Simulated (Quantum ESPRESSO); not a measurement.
# Collinear magnetic orders of CrAgS2 with Quantum ESPRESSO, part 2 of 2

Wanted: the moments of CrAgS2 and the energy of each order that was tried.

Quantum ESPRESSO 7.5; PBEsol with U = 3.5 eV on Cr d (ortho-atomic projectors); plane waves with GBRV 1.5 PBEsol potentials, no spin-orbit coupling.

So far, absolute magnetization (μB): step 2 (start 1: ferro +) 3.73.

The database entry behind the starting cell differs from later determinations by our own check (c about 0.3 % short), so it need not match the best structure at ambient conditions.

## Step 3: Run 2, typed as antiferro q=(0,0,1/2) +−

This order needs a doubled cell of 8 atoms. The wavevector q is in fractions of the reciprocal vectors of the crystal's primitive cell, as the cells of these inputs are built from it; moments change sign between cells as cos(2π q·R).

The input, pw.in:

```
&CONTROL
  calculation = 'scf'
  prefix = 'pwscf'
  outdir = './tmp'
  pseudo_dir = './pseudo'
  disk_io = 'nowf'
/
&SYSTEM
  ibrav = 0
  celldm(1) = 8
  nat = 8
  ntyp = 4
  ecutwfc = 40
  ecutrho = 280
  nbnd = 58
  occupations = 'smearing'
  smearing = 'fd'
  degauss = 0.00367493
  nspin = 2
  starting_magnetization(1) = 0.2143
  starting_magnetization(2) = -0.2143
  starting_magnetization(3) = 0
  starting_magnetization(4) = 0
/
&ELECTRONS
  conv_thr = 1.6d-08
  electron_maxstep = 150
  mixing_beta = 0.3
/
ATOMIC_SPECIES
Cr1    51.9961 cr_pbesol_v1.5.uspp.F.UPF
Cr2    51.9961 cr_pbesol_v1.5.uspp.F.UPF
Ag    107.8682 ag_pbesol_v1.4.uspp.F.UPF
S      32.0600 s_pbesol_v1.4.uspp.F.UPF
CELL_PARAMETERS alat
   0.4130705092666    0.2384863697119    1.6126450316025
  -0.4130705092666    0.2384863697119    1.6126450316025
   0.0000000000000   -0.9539454788947    3.2252900632050
ATOMIC_POSITIONS crystal
Cr1     0.0000000000    0.0000000000    0.0000000000
Cr2     0.0000000000    0.0000000000    0.5000000000
Ag      0.1560000000    0.1560000000    0.0780000000
Ag      0.1560000000    0.1560000000    0.5780000000
S       0.2713000000    0.2713000000    0.1356500000
S       0.2713000000    0.2713000000    0.6356500000
S       0.7341000000    0.7341000000    0.3670500000
S       0.7341000000    0.7341000000    0.8670500000
K_POINTS automatic
6 6 3 0 0 0
HUBBARD {ortho-atomic}
U Cr1-3d 3.5000
U Cr2-3d 3.5000
```

The run is started by

```sh
> OMP_NUM_THREADS=1 mpirun -n 4 pw.x -nk 4 -in pw.in > pw.out
```

What it wrote:

```text
[banner, memory and clock lines left out]
Program PWSCF v.7.5 starts

     Message from routine setup:
     using ibrav=0 with symmetry is DISCOURAGED, use correct ibrav instead

     bravais-lattice index     =            0
     lattice parameter (alat)  =       8.0000  a.u.
     unit-cell volume          =     976.0628 (a.u.)^3
     number of atoms/cell      =            8
     number of atomic types    =            4
     number of electrons       =        90.00
     number of Kohn-Sham states=           58
     kinetic-energy cutoff     =      40.0000  Ry
     charge density cutoff     =     280.0000  Ry
     scf convergence threshold =      1.6E-08
     mixing beta               =       0.3000
     number of iterations used =            8  plain     mixing
     Exchange-correlation= SLA  PW   PSX  PSC
                           (   1   4  10   8   0   0   0)
     Hubbard projectors: ortho-atomic
     Hubbard parameters of DFT+U (Dudarev formulation) in eV:
     U(Cr1-3d) =  3.5000
     U(Cr2-3d) =  3.5000

     Internal variables: lda_plus_u =T, lda_plus_u_kind = 0

     Internal variables: orbital_resolved =F, hub_pot_fix =F, apply_U = F

     celldm(1)=   8.000000  celldm(2)=   0.000000  celldm(3)=   0.000000
     celldm(4)=   0.000000  celldm(5)=   0.000000  celldm(6)=   0.000000

     crystal axes: (cart. coord. in units of alat)
               a(1) = (   0.413071   0.238486   1.612645 )
               a(2) = (  -0.413071   0.238486   1.612645 )
               a(3) = (   0.000000  -0.953945   3.225290 )

     reciprocal axes: (cart. coord. in units 2 pi/alat)
               b(1) = (  1.210447  0.698852  0.206700 )
               b(2) = ( -1.210447  0.698852  0.206700 )
               b(3) = ( -0.000000 -0.698852  0.103350 )

     PseudoPot. # 1 for Cr read from file:
     cr_pbesol_v1.5.uspp.F.UPF
     Pseudo is Ultrasoft + core correction, Zval = 14.0

     PseudoPot. # 2 for Cr read from file:
     cr_pbesol_v1.5.uspp.F.UPF
     Pseudo is Ultrasoft + core correction, Zval = 14.0

     PseudoPot. # 3 for Ag read from file:
     ag_pbesol_v1.4.uspp.F.UPF
     Pseudo is Ultrasoft + core correction, Zval = 19.0

     PseudoPot. # 4 for S  read from file:
     s_pbesol_v1.4.uspp.F.UPF
     Pseudo is Ultrasoft + core correction, Zval =  6.0

     atomic species   valence    mass     pseudopotential
     Cr1              14.00    51.99610     Cr( 1.00)
     Cr2              14.00    51.99610     Cr( 1.00)
     Ag               19.00   107.86820     Ag( 1.00)
     S                 6.00    32.06000     S ( 1.00)

     Starting magnetic structure
     atomic species   magnetization
     Cr1             0.214
     Cr2            -0.214
     Ag              0.000
     S               0.000

      2 Sym. Ops. (no inversion) found

   Cartesian axes

     site n.     atom                  positions (alat units)
         1        Cr1    tau(   1) = (   0.0000000   0.0000000   0.0000000  )
         2        Cr2    tau(   2) = (   0.0000000  -0.4769727   1.6126450  )
         3        Ag     tau(   3) = (   0.0000000  -0.0000000   0.7547179  )
         4        Ag     tau(   4) = (   0.0000000  -0.4769727   2.3673629  )
         5        S      tau(   5) = (  -0.0000000  -0.0000000   1.3125318  )
         6        S      tau(   6) = (  -0.0000000  -0.4769727   2.9251768  )
         7        S      tau(   7) = (  -0.0000000  -0.0000000   3.5515282  )
         8        S      tau(   8) = (  -0.0000000  -0.4769727   5.1641732  )

     number of k points=    34  Fermi-Dirac smearing, width (Ry)=  0.0037
                       cart. coord. in units 2pi/alat
        k(    1) = (   0.0000000   0.0000000   0.0000000), wk =   0.0092593
        k(    2) = (  -0.0000000  -0.2329507   0.0344500), wk =   0.0185185
        k(    3) = (  -0.2017412   0.1164753   0.0344500), wk =   0.0370370
        k(    4) = (  -0.2017412  -0.1164753   0.0688999), wk =   0.0370370
        k(    5) = (  -0.2017412   0.3494260   0.0000000), wk =   0.0370370
        [... 29 further k-points ...]

     Dense  grid:    77257 G-vectors     FFT dimensions: (  72,  72, 144)

     Smooth grid:    33311 G-vectors     FFT dimensions: (  60,  60, 120)

     Check: negative core charge=   -0.000003
     Generating pointlists ...
     new r_m :   0.2325 (alat units)  1.8597 (a.u.) for type    1
     new r_m :   0.2325 (alat units)  1.8597 (a.u.) for type    2
     new r_m :   0.2301 (alat units)  1.8408 (a.u.) for type    3
     new r_m :   0.2301 (alat units)  1.8408 (a.u.) for type    4

     Initial potential from superposition of free atoms

     starting charge      86.9997, renormalised to      90.0000

     negative rho (up, down):  1.143E-03 1.143E-03

     STARTING HUBBARD OCCUPATIONS:

     =================== HUBBARD OCCUPATIONS ===================
     ------------------------ ATOM    1 ------------------------
     Tr[ns(  1)] (up, down, total) =   3.40000  0.00000  3.40000
     Atomic magnetic moment for atom   1 =   3.40000
     [... lines left out ...]
     ------------------------ ATOM    2 ------------------------
     Tr[ns(  2)] (up, down, total) =   0.00000  3.40000  3.40000
     Atomic magnetic moment for atom   2 =  -3.40000
     [... lines left out ...]
     Number of occupied Hubbard levels =    6.8000

     Atomic wfc used for Hubbard projectors are orthogonalized

     Starting wfcs are   62 randomized atomic wfcs

     Self-consistent Calculation

     iteration #  1     ecut=    40.00 Ry     beta= 0.30
     Davidson diagonalization with overlap
     ethr =  1.00E-02,  avg # of iterations =  5.2

     =================== HUBBARD OCCUPATIONS ===================
     ------------------------ ATOM    1 ------------------------
     Tr[ns(  1)] (up, down, total) =   4.85091  3.74307  8.59398
     Atomic magnetic moment for atom   1 =   1.10784
     [... lines left out ...]
     ------------------------ ATOM    2 ------------------------
     Tr[ns(  2)] (up, down, total) =   3.74310  4.85083  8.59392
     Atomic magnetic moment for atom   2 =  -1.10773
     [... lines left out ...]
     Number of occupied Hubbard levels =   17.1879

     negative rho (up, down):  1.654E-04 1.654E-04

     total energy              =    -992.28020901 Ry
     estimated scf accuracy    <     103.88209437 Ry

     total magnetization       =    -0.00 Bohr mag/cell
     absolute magnetization    =     3.17 Bohr mag/cell

     iteration #  2     ecut=    40.00 Ry     beta= 0.30
     Davidson diagonalization with overlap
     ethr =  1.00E-02,  avg # of iterations =  4.5

     negative rho (up, down):  5.254E-04 5.252E-04

     total energy              =   -1030.10489464 Ry
     estimated scf accuracy    <     190.62646944 Ry

     total magnetization       =    -0.00 Bohr mag/cell
     absolute magnetization    =     0.22 Bohr mag/cell

     [... further iterations left out ...]

     iteration # 20     ecut=    40.00 Ry     beta= 0.30
     Davidson diagonalization with overlap
     ethr =  1.36E-10,  avg # of iterations =  2.6

     negative rho (up, down):  3.947E-03 3.947E-03

     total energy              =   -1037.90399553 Ry
     estimated scf accuracy    <       0.00000002 Ry

     total magnetization       =     0.00 Bohr mag/cell
     absolute magnetization    =     7.18 Bohr mag/cell

     iteration # 21     ecut=    40.00 Ry     beta= 0.30
     Davidson diagonalization with overlap
     ethr =  2.40E-11,  avg # of iterations =  4.1

     negative rho (up, down):  3.948E-03 3.948E-03

     Magnetic moment per site  (integrated on atomic sphere of radius R)
     atom   1 (R=0.232)  charge= 11.8330  magn=  2.8937
     atom   2 (R=0.232)  charge= 11.8330  magn= -2.8937
     atom   3 (R=0.230)  charge= 16.4036  magn=  0.0001
     atom   4 (R=0.230)  charge= 16.4036  magn= -0.0001
     atom   5 (R=0.230)  charge=  4.0236  magn= -0.0454
     atom   6 (R=0.230)  charge=  4.0236  magn=  0.0454
     atom   7 (R=0.230)  charge=  3.9901  magn=  0.0336
     atom   8 (R=0.230)  charge=  3.9901  magn= -0.0336

     End of self-consistent calculation

     =================== HUBBARD OCCUPATIONS ===================
     ------------------------ ATOM    1 ------------------------
     Tr[ns(  1)] (up, down, total) =   3.84721  0.54941  4.39661
     Atomic magnetic moment for atom   1 =   3.29780
     [... lines left out ...]
     ------------------------ ATOM    2 ------------------------
     Tr[ns(  2)] (up, down, total) =   0.54940  3.84720  4.39660
     Atomic magnetic moment for atom   2 =  -3.29780
     [... lines left out ...]
     Number of occupied Hubbard levels =    8.7932

     [... lines left out ...]
     the Fermi energy is    10.4958 ev

!    total energy              =   -1037.90399555 Ry
     estimated scf accuracy    <          2.9E-09 Ry
     smearing contrib. (-TS)   =      -0.00000057 Ry
     internal energy E=F+TS    =   -1037.90399498 Ry

     The total energy is F=E-TS. E is the sum of the following terms:
     one-electron contribution =    -567.66018005 Ry
     hartree contribution      =     316.56848926 Ry
     xc contribution           =    -135.63694538 Ry
     ewald contribution        =    -651.43877931 Ry
     Hubbard energy            =       0.26342051 Ry

     total magnetization       =     0.00 Bohr mag/cell
     absolute magnetization    =     7.18 Bohr mag/cell

     convergence has been achieved in  21 iterations
```

Elapsed: 4.2 min, on 4 MPI ranks of AMD EPYC 9R14 (Zen 4), shared host; peak memory 1.3 GiB; 17 min of CPU time.

Spin moment in the atom's sphere by atom:

| atom | spin moment in the atom's sphere (μB) |
| --- | --- |
| Cr1 | 2.89 |
| Cr2 | -2.89 |
| Ag3 | 0.00 |
| Ag4 | 0.00 |
| S5 | -0.05 |
| S6 | 0.05 |
| S7 | 0.03 |
| S8 | -0.03 |

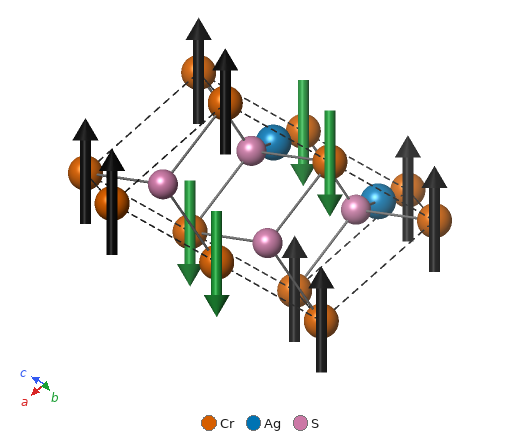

Spin moment in the atom's sphere as arrows, the longest 2.89 μB. Up and down stand for the sign. Arrows give size and sign along the axis of quantisation, drawn up and down the page. The two directions have two colours. Bonds to atoms that aren't drawn are left out. Some periodic images of atoms are drawn too.

Numbers from this step:

| Quantity | Value |
| --- | --- |
| smearing term TS | 7.77e-6 eV |
| magnetization | 0 μB |
| absolute magnetization | 7.183 μB |
| final state | antiferromagnetic |

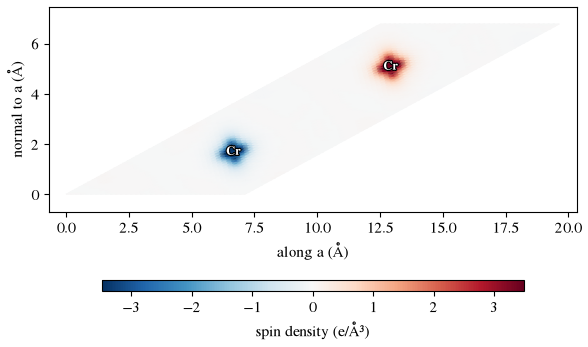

Spin density in the ac plane at fractional y = 0.000, with atoms of Cr within 0.2 Å of it. The map starts off the cell's origin, so that atoms lie inside it.

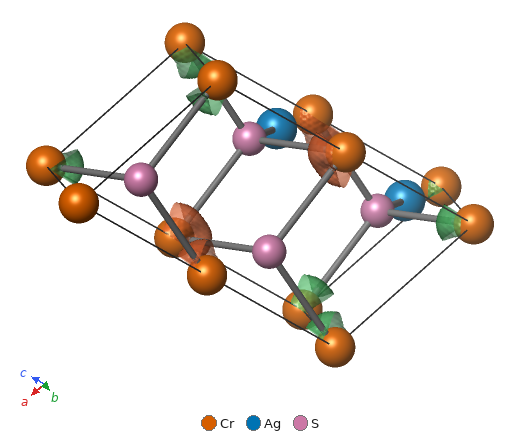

Surfaces of spin density = ±0.81 e/Å³, which hold about 50 % of the integral of its size. The two colours are the two signs. Bonds to atoms that aren't drawn are left out.

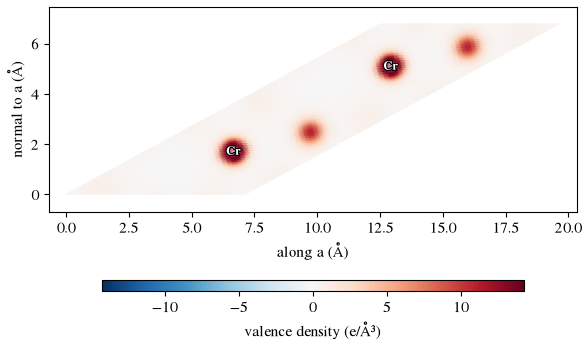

Valence density in the ac plane at fractional y = 0.000, with atoms of Cr within 0.2 Å of it. It is the smooth field of the valence electrons, not physical close to the nuclei. The map starts off the cell's origin, so that atoms lie inside it.

## Step 4: Ranking

An order is kept where moments of 0.15 μB or more survive with the typed signs; meshes match where a doubled cell samples the same k points as the first cell.

Orders:

```
                   start        final state  typed order kept  energy over the lowest (meV a seeded atom)  largest site moment (μB)  net moment (μB a cell of the first run)  mesh matched  CPU time (s)
                 ferro +      ferromagnetic               yes                                           0                     2.944                                        3           yes         223.6
antiferro q=(0,0,1/2) +-  antiferromagnetic               yes                                       38.48                     2.894                                        0           yes         998.5
```

## Step 5: Occupations of the corrected shells in the lowest state

Occupations of the Hubbard shells:

```csv
block,type,shell,spin,electrons,occupation numbers
1,Cr,3d,up,3.872,0.474 0.474 0.974 0.974 0.974
1,Cr,3d,down,0.5274,0.038 0.044 0.044 0.201 0.201
```

## Step 6: Results

- lowest state found: ferromagnetic (from ferro +)
- largest site moment: 2.94 μB
- next state with moments: antiferromagnetic, 38.5 meV a seeded atom higher

This is the lowest of 2 collinear or spinless starts, no proof of the ground state.

[Logs and program files are shortened in this print: banners, set-up blocks, solver, clock and traceback lines can be left out without a mark of their own.]

[Logs are printed without paths, hosts, clocks, repeated set-up lines and the standing remarks that a program may print on its own settings, such as how far it seeks lower states.]

[Hosts, paths, dates, database ids (printed as entryN), source tags and the programs' standing remarks are cut or masked in the printed files.]

[Where a cell is said to come from a database of computed structures, the database is the Materials Project.]
